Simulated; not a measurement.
# AsH+ (doublet): one geometry, many settings at distance As1–H2 = 2.817 Å

Aim: run AsH+ (doublet) at one geometry under a spread of methods and options, and see what each costs and gives.

The runs use an electronic-structure code, Gaussian basis; the settings change from run to run.

16 further runs of the same task are left out: 13 that didn't finish, 3 set aside as unsound or not needed.

### Step 1. What is computed

The geometry derives from a PBE0/def2-TZVP stationary point (not a proven minimum). One bond is set to the value named and the two fragments are kept rigid. No spin-orbit coupling is included. The filled d shell of As may be among the frozen orbitals whatever the setting's name suggests; the logs give the count.

2 atoms, charge 1, spin multiplicity 2.

Atoms are counted from 1 here; the program's logs count them from 0.

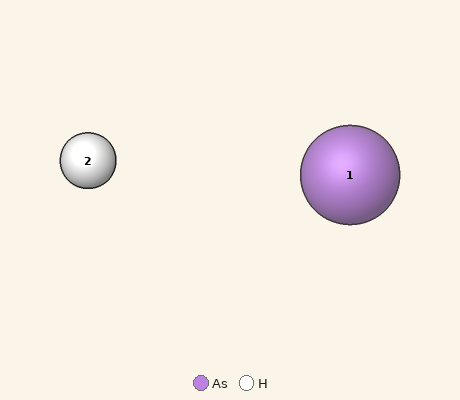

The structure; arsenic purple, hydrogen white; atoms are numbered from 1 in the order of the file.

### Step 2. MP2 on ROHF/aug-cc-pVDZ

in.yaml

```yaml
crystal:
  periodic: [false, false, false]
  atoms:
    - {symbol: As, position_ang: [0.000000, 0.000000, 0.000000]}
    - {symbol: H, position_ang: [0.000000, 0.000000, 2.817000]}
basis:
  gaussian: {orbitals: aug-cc-pVDZ, fitting: {mean_field: def2-universal-jkfit}}
total_charge: 1
magnetization: {spin_polarized: false, initial_magnetization: 1}
correlation: {method: mp2, electrons: outside_noble_gas}
accuracy: high
```

Command:

```sh
$ dft run in.yaml --threads 1 --pin off --events-out ev --progress --plain --max-ram 2393MiB
```

The log of the run:

```text
Functional definition: HF
  name "HF"
  cite "Fock, Z. Phys. 61, 126 (1930) doi:10.1007/BF01340294"
  parent pbe
  exchange = exact_x
  correlation = 0
284 factors; integrals over basis functions are off by at most 6.7e-1 eV
mean field evaluation 1: about -60796.7370 eV, gradient 5.3e0 eV
mean field evaluation 2: about -60796.9031 eV, gradient 1.5e0 eV
mean field evaluation 4: about -60796.9197 eV, gradient 1.1e-1 eV
mean field evaluation 8: about -60794.3300 eV, gradient 7.7e0 eV
mean field evaluation 16: about -60791.6256 eV, gradient 5.6e0 eV
mean field evaluation 32: about -60796.5915 eV, gradient 4.9e0 eV
mean field evaluation 64: about -60796.9195 eV, gradient 1.6e-1 eV
mean field -60797.03099696 eV, -2234.2496794305 hartree, gradient 6.0e-9 eV, S^2 0.750000; 7 other end points of the search recorded, 0 dependent functions left out
mean field evaluation 96: about -60799.0576 eV, gradient 8.2e-2 eV
unrestricted determinant -60799.06657130 eV, -2234.3244854079 hartree, S^2 1.7612
14 core orbitals not correlated: weight in the atoms' cores, before any rotation towards them, 1.000 or more for the frozen orbitals, at most 0.000 for the correlated occupied ones
reference -60797.03099696 eV, -2234.2496794305 hartree; 3, 2 occupied and 28, 29 virtual orbitals, 284 factors
second order -1.53066350 eV of doubles, -0.00108919 eV of singles
WARN: the method's energy lies above the unrestricted determinant's, so it is not that of the lowest state
Total energy: -60798.56274964 eV, -2234.3059703033 hartree
```

Wall time 1.2 s (1 thread of Arm Neoverse V2, shared host).

The report marks this result as in doubt.

### Step 3. CCSDT(Q) on UHF/6-31G

in.yaml

```yaml
crystal:
  periodic: [false, false, false]
  atoms:
    - {symbol: As, position_ang: [0.000000, 0.000000, 0.000000]}
    - {symbol: H, position_ang: [0.000000, 0.000000, 2.817000]}
basis:
  gaussian: {orbitals: 6-31G}
total_charge: 1
magnetization: {spin_polarized: true, initial_magnetization: 1}
correlation: {method: ccsdt_q, electrons: outside_noble_gas, diis_vectors: 2}
scf: {omitted_lower_state_checks: [cluster_reference]}
```

Same command.

The log of the run:

```text
Functional definition: HF
  name "HF"
  cite "Fock, Z. Phys. 61, 126 (1930) doi:10.1007/BF01340294"
  parent pbe
  exchange = exact_x
  correlation = 0
these checks for a lower state are left out or cut short: cluster_reference
445 factors; integrals over basis functions are off by at most 6.3e-8 eV
mean field evaluation 1: about -60788.2611 eV, gradient 5.5e0 eV
mean field evaluation 2: about -60788.2617 eV, gradient 5.5e0 eV
mean field evaluation 4: about -60788.4812 eV, gradient 1.1e0 eV
mean field evaluation 8: about -60788.4506 eV, gradient 1.9e-2 eV
mean field evaluation 16: about -60790.6160 eV, gradient 1.6e-6 eV
mean field evaluation 32: about -60790.6160 eV, gradient 9.2e-5 eV
mean field evaluation 64: about -60790.6097 eV, gradient 3.3e-2 eV
mean field evaluation 96: about -60789.6224 eV, gradient 4.6e-2 eV
mean field evaluation 128: about -60789.9174 eV, gradient 4.7e0 eV
mean field evaluation 160: about -60788.8980 eV, gradient 2.8e0 eV
mean field -60790.61596264 eV, -2234.0139312676 hartree, gradient 1.7e-6 eV, S^2 1.662640; 15 other end points of the search recorded, 0 dependent functions left out
14 core orbitals not correlated: weight in the atoms' cores, before any rotation towards them, 1.000 or more for the frozen orbitals, at most 0.000 for the correlated occupied ones
reference -60790.61596264 eV, -2234.0139312676 hartree; 3, 2 occupied and 14, 15 virtual orbitals, 445 factors
second order -0.46661468 eV of doubles, -0.00000000 eV of singles
cycle   1  -0.59927868 eV  change   -1.3e-1 eV  update   3.5e-2
cycle   2  -0.68189472 eV  change   -8.3e-2 eV  update   1.8e-2
cycle   3  -0.68830869 eV  change   -6.4e-3 eV  update   1.1e-2
cycle   4  -0.70337805 eV  change   -1.5e-2 eV  update   1.0e-2
cycle   5  -0.74278902 eV  change   -3.9e-2 eV  update   8.9e-3
cycle   6  -0.75914378 eV  change   -1.6e-2 eV  update   7.0e-3
cycle   7  -0.77088007 eV  change   -1.2e-2 eV  update   6.4e-3
cycle   8  -0.77763580 eV  change   -6.8e-3 eV  update   6.1e-3
cycle   9  -0.78734013 eV  change   -9.7e-3 eV  update   5.7e-3
cycle  10  -0.79891837 eV  change   -1.2e-2 eV  update   5.0e-3
cycle  11  -0.80634645 eV  change   -7.4e-3 eV  update   4.2e-3
cycle  12  -0.81229815 eV  change   -6.0e-3 eV  update   3.7e-3
cycle  13  -0.81877148 eV  change   -6.5e-3 eV  update   3.3e-3
cycle  14  -0.82764086 eV  change   -8.9e-3 eV  update   3.0e-3
cycle  15  -0.83900054 eV  change   -1.1e-2 eV  update   2.7e-3
cycle  16  -0.84884945 eV  change   -9.8e-3 eV  update   2.3e-3
cycle  17  -0.85524903 eV  change   -6.4e-3 eV  update   1.9e-3
cycle  18  -0.85926220 eV  change   -4.0e-3 eV  update   1.5e-3
cycle  19  -0.86183345 eV  change   -2.6e-3 eV  update   1.3e-3
cycle  20  -0.86346777 eV  change   -1.6e-3 eV  update   1.2e-3
cycle  21  -0.86458827 eV  change   -1.1e-3 eV  update   1.1e-3
cycle  22  -0.86535321 eV  change   -7.6e-4 eV  update   1.1e-3
cycle  23  -0.86579154 eV  change   -4.4e-4 eV  update   1.0e-3
cycle  24  -0.86590525 eV  change   -1.1e-4 eV  update   9.5e-4
cycle  25  -0.86571944 eV  change    1.9e-4 eV  update   9.2e-4
cycle  26  -0.86508982 eV  change    6.3e-4 eV  update   8.8e-4
cycle  27  -0.86402076 eV  change    1.1e-3 eV  update   8.2e-4
cycle  28  -0.86278699 eV  change    1.2e-3 eV  update   7.6e-4
cycle  29  -0.86140941 eV  change    1.4e-3 eV  update   7.0e-4
cycle  30  -0.85960031 eV  change    1.8e-3 eV  update   6.4e-4
cycle  31  -0.85754151 eV  change    2.1e-3 eV  update   5.7e-4
cycle  32  -0.85577947 eV  change    1.8e-3 eV  update   4.9e-4
cycle  33  -0.85446158 eV  change    1.3e-3 eV  update   4.3e-4
cycle  34  -0.85348029 eV  change    9.8e-4 eV  update   3.8e-4
cycle  35  -0.85271615 eV  change    7.6e-4 eV  update   3.4e-4
cycle  36  -0.85216058 eV  change    5.6e-4 eV  update   3.1e-4
cycle  37  -0.85178769 eV  change    3.7e-4 eV  update   2.9e-4
cycle  38  -0.85159235 eV  change    2.0e-4 eV  update   2.7e-4
cycle  39  -0.85150754 eV  change    8.5e-5 eV  update   2.6e-4
cycle  40  -0.85149943 eV  change    8.1e-6 eV  update   2.5e-4
cycle  41  -0.85155570 eV  change   -5.6e-5 eV  update   2.4e-4
cycle  42  -0.85165804 eV  change   -1.0e-4 eV  update   2.2e-4
cycle  43  -0.85181265 eV  change   -1.5e-4 eV  update   2.1e-4
cycle  44  -0.85213670 eV  change   -3.2e-4 eV  update   2.0e-4
cycle  45  -0.85263318 eV  change   -5.0e-4 eV  update   1.9e-4
cycle  46  -0.85311895 eV  change   -4.9e-4 eV  update   1.7e-4
cycle  47  -0.85353888 eV  change   -4.2e-4 eV  update   1.5e-4
cycle  48  -0.85397774 eV  change   -4.4e-4 eV  update   1.3e-4
cycle  49  -0.85439717 eV  change   -4.2e-4 eV  update   1.2e-4
cycle  50  -0.85470350 eV  change   -3.1e-4 eV  update   1.0e-4
cycle  51  -0.85491598 eV  change   -2.1e-4 eV  update   9.0e-5
cycle  52  -0.85505669 eV  change   -1.4e-4 eV  update   8.2e-5
cycle  53  -0.85514473 eV  change   -8.8e-5 eV  update   7.7e-5
cycle  54  -0.85520447 eV  change   -6.0e-5 eV  update   7.3e-5
cycle  55  -0.85524445 eV  change   -4.0e-5 eV  update   6.8e-5
cycle  56  -0.85526095 eV  change   -1.7e-5 eV  update   6.5e-5
cycle  57  -0.85525593 eV  change    5.0e-6 eV  update   6.2e-5
cycle  58  -0.85522390 eV  change    3.2e-5 eV  update   6.0e-5
cycle  59  -0.85516261 eV  change    6.1e-5 eV  update   5.7e-5
cycle  60  -0.85509347 eV  change    6.9e-5 eV  update   5.3e-5
cycle  61  -0.85501407 eV  change    7.9e-5 eV  update   4.9e-5
cycle  62  -0.85489182 eV  change    1.2e-4 eV  update   4.6e-5
cycle  63  -0.85474376 eV  change    1.5e-4 eV  update   4.1e-5
cycle  64  -0.85462038 eV  change    1.2e-4 eV  update   3.6e-5
cycle  65  -0.85452428 eV  change    9.6e-5 eV  update   3.1e-5
cycle  66  -0.85444177 eV  change    8.3e-5 eV  update   2.8e-5
cycle  67  -0.85438059 eV  change    6.1e-5 eV  update   2.5e-5
cycle  68  -0.85433755 eV  change    4.3e-5 eV  update   2.2e-5
cycle  69  -0.85430386 eV  change    3.4e-5 eV  update   2.0e-5
cycle  70  -0.85428558 eV  change    1.8e-5 eV  update   1.9e-5
cycle  71  -0.85427922 eV  change    6.4e-6 eV  update   1.8e-5
cycle  72  -0.85427792 eV  change    1.3e-6 eV  update   1.7e-5
cycle  73  -0.85427894 eV  change   -1.0e-6 eV  update   1.6e-5
cycle  74  -0.85428344 eV  change   -4.5e-6 eV  update   1.5e-5
cycle  75  -0.85429147 eV  change   -8.0e-6 eV  update   1.5e-5
cycle  76  -0.85432561 eV  change   -3.4e-5 eV  update   1.4e-5
cycle  77  -0.85436475 eV  change   -3.9e-5 eV  update   1.2e-5
cycle  78  -0.85438756 eV  change   -2.3e-5 eV  update   1.1e-5
cycle  79  -0.85441554 eV  change   -2.8e-5 eV  update   9.8e-6
cycle  80  -0.85445322 eV  change   -3.8e-5 eV  update   8.7e-6
cycle  81  -0.85447408 eV  change   -2.1e-5 eV  update   7.5e-6
cycle  82  -0.85448914 eV  change   -1.5e-5 eV  update   6.7e-6
cycle  83  -0.85450844 eV  change   -1.9e-5 eV  update   6.0e-6
cycle  84  -0.85452040 eV  change   -1.2e-5 eV  update   5.1e-6
cycle  85  -0.85452090 eV  change   -5.0e-7 eV  update   4.8e-6
cycle  86  -0.85451972 eV  change    1.2e-6 eV  update   4.6e-6
cycle  87  -0.85451893 eV  change    7.9e-7 eV  update   3.7e-6
cycle  88  -0.85451773 eV  change    1.2e-6 eV  update   3.2e-6
cycle  89  -0.85449961 eV  change    1.8e-5 eV  update   3.0e-6
cycle  90  -0.85448069 eV  change    1.9e-5 eV  update   1.9e-6
cycle  91  -0.85447743 eV  change    3.3e-6 eV  update   4.9e-7
cycle  92  -0.85447748 eV  change   -4.9e-8 eV  update   2.7e-7
perturbative correction -0.00070984 eV, -0.0000260861 hartree
Total energy: -60791.47114996 eV, -2234.0453588219 hartree
Checks for a lower state left out: cluster_reference
```

Run time: 2.6 s. Hardware: 1 thread of Arm Neoverse V2, shared host.

From the report: ⟨S²⟩ of the determinant 1.663 (pure doublet: 0.75); correlation -0.8552 eV; T1 0.077; largest double amplitude 0.49. The determinant is far from a pure spin state, so its energy mixes those of several spin states (harmless only where they are near-degenerate, as at dissociation).

### Step 4. MRCISD+Q(3,9)/6-31G

in.yaml

```yaml
crystal:
  periodic: [false, false, false]
  atoms:
    - {symbol: As, position_ang: [0.000000, 0.000000, 0.000000]}
    - {symbol: H, position_ang: [0.000000, 0.000000, 2.817000]}
basis:
  gaussian: {orbitals: 6-31G}
total_charge: 1
magnetization: {spin_polarized: false, initial_magnetization: 1}
correlation: {method: fic_mrcisd_q, electrons: outside_noble_gas, active_space: {window: {electrons: 3, orbitals: 9}}}
```

Launched as before.

The log of the run (excerpt; [...] marks lines left out):

```text
Functional definition: HF
  name "HF"
  cite "Fock, Z. Phys. 61, 126 (1930) doi:10.1007/BF01340294"
  parent pbe
[...]
286 factors; integrals over basis functions are off by at most 6.1e-4 eV
[...]
mean field -60788.64921170 eV, -2233.9416545037 hartree, gradient 1.6e-6 eV, S^2 0.750000; 10 other end points of the search recorded, 0 dependent functions left out
reference -60788.64921170 eV, -2233.9416545037 hartree; 17, 16 occupied and 14, 15 virtual orbitals, 286 factors
state -60790.82032819 eV, -2234.0214415632 hartree
contracted CI cycle   1: correlation 0.00000000 eV, 0.0000000000 hartree, residual 5.89e0 eV
contracted CI cycle   2: correlation -0.59414014 eV, -0.0218342474 hartree, residual 1.76e0 eV
contracted CI cycle   3: correlation -0.64446267 eV, -0.0236835662 hartree, residual 4.08e-1 eV
contracted CI cycle   4: correlation -0.64708147 eV, -0.0237798054 hartree, residual 1.32e-1 eV
contracted CI cycle   5: correlation -0.64736263 eV, -0.0237901380 hartree, residual 3.26e-2 eV
contracted CI cycle   6: correlation -0.64737571 eV, -0.0237906186 hartree, residual 6.95e-3 eV
contracted CI cycle   7: correlation -0.64737644 eV, -0.0237906455 hartree, residual 1.86e-3 eV
contracted CI cycle   8: correlation -0.64737649 eV, -0.0237906471 hartree, residual 3.92e-4 eV
state -60790.82032819 eV, -2234.0214415632 hartree; corrected -60791.48027184 eV, -2234.0456940449 hartree
WARN: 3 active orbitals are nearly empty or full. The corrections depend on them more than the energy does, and are more stable in an active space without them
Total energy: -60791.48027184 eV, -2234.0456940449 hartree
```

Wall time 6 s (1 thread of Arm Neoverse V2, shared host); peak memory 0.3 GiB.

From the report: 117 determinants; active occupations 1.48, 1.00, 0.52, 0.00, 0.00, 0.00, 0.00, 0.00, 0.00. The report marks this result as in doubt.

[end of part 1 of 2]
